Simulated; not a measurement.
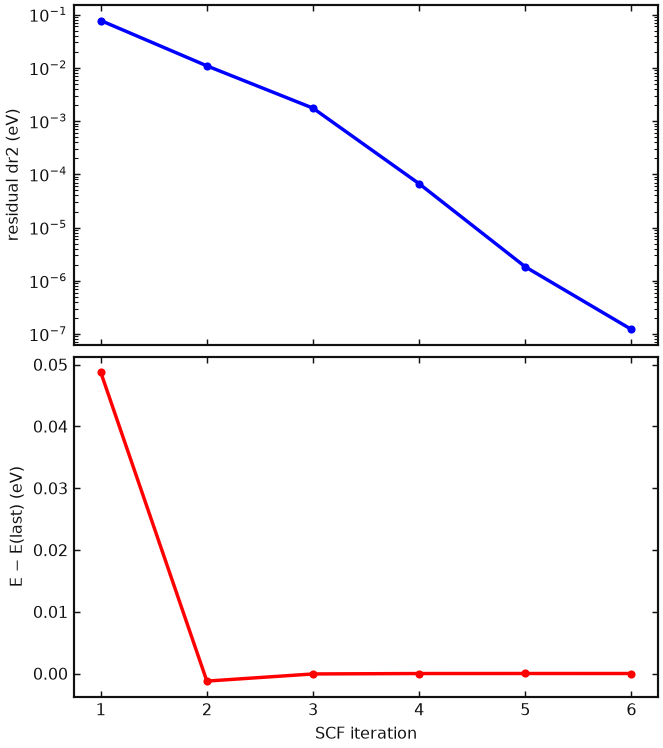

The plot shows the SCF iterations of a calculation: density residual dr2, Harris–Foulkes energy less its last value. The starting density is a sum of atomic densities corrected by a trained network.

ScAl3 (4 atoms in the cell), run with an electronic-structure code.

```
crystal:
  lattice:
    - [-2.0032263061, 2.0032263061, 4.3770788714]
    - [2.0032263061, -2.0032263061, 4.3770788714]
    - [2.0032263061, 2.0032263061, -4.3770788714]
  atoms:
    - { symbol: Sc, position: [0.0, 0.0, 0.0] }
    - { symbol: Al, position: [0.75, 0.25, 0.5] }
    - { symbol: Al, position: [0.25, 0.75, 0.5] }
    - { symbol: Al, position: [0.5, 0.5, 0.0] }
basis:
  ecutwfc: 500
kpoints:
  mp_grid: { grid: [27, 27, 27] }
hamiltonian:
  xc: r2scan
scf:
  occupations: { method: gaussian, width: 0.15 }
output:
  forces: true
  eigenvalues: true
  stress: true
```

Run as:
```bash
dft run input.yaml --threads 1 --pin off --max-ram 2560MiB --backend cpu --events-out ev --progress --plain --runs-dir out
```

Q: Was self-consistency reached?

A: It did not finish: the time limit cut it off after 6 iterations. The residual is still falling at the last step (down to 1.2 × 10⁻⁷). From the first spectrum the program read the system as a metal and chose the Kerker preconditioner.

Cost: the run behind this (4 atoms in its input) was stopped at its time limit after 3.3 min of wall time on one thread of Intel Xeon Platinum 8259CL (Skylake/Cascade Lake), with a peak memory of 1.9 GiB. The host was shared, so the time is rough. The program was a development build.
